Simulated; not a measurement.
# SnO at 600 K: what is left of the bands

SnO (space group Pmn2₁) as one snapshot of a short molecular-dynamics run at 600 K. The shading is the changed cell's spectral weight at each wave vector k of the small cell; thin lines are the bands of the unchanged one, joined by number, so that crossings can look like narrow gaps. For this picture levels are drawn 160 meV wide (full width at half height); dark means much weight. Taken from an LDA calculation by the program (a plane-wave cutoff of 420 eV and 4 × 4 × 4 k-points). Zero is the highest filled state on the path of each.

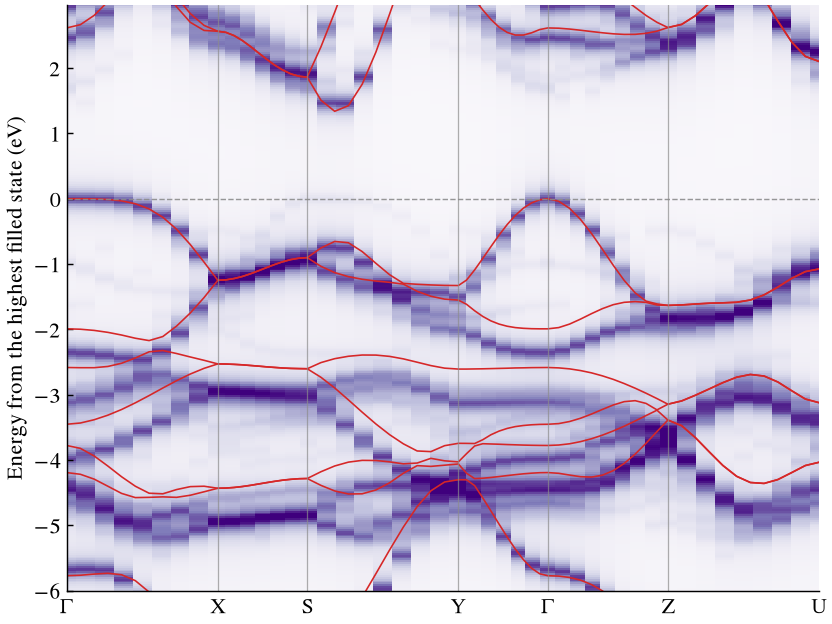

Below the highest filled state on the path, down to −5.0 eV, 32 % of the weight still sits in levels that hold at least 0.8 of a state (levels at one energy counted together); 34 % is spread over levels that hold less than half. So the bands are blurred but not washed out by thermal motion. On this path the gap is 1.46 eV, against 1.34 eV in the unchanged cell. A real crystal averages over many such arrangements, which smooths the split levels into broad bands. The structure is taken as given: this run doesn't tell whether it is the form that the compound takes at room conditions. Spin–orbit coupling is left out.

Wall times of the underlying runs (LDA, SnO, cutoff 420 eV), all on 2 threads of Arm Neoverse V1, shared host:

| run | atoms | k-mesh | dense mesh | wall time |
| --- | --- | --- | --- | --- |
| SCF, states at listed k-points and DOS | 16 | 4×4×4 | – | 2.7 min |
| SCF, bands and DOS | 4 | 8×6×6 | 12×8×10 | 36 s |
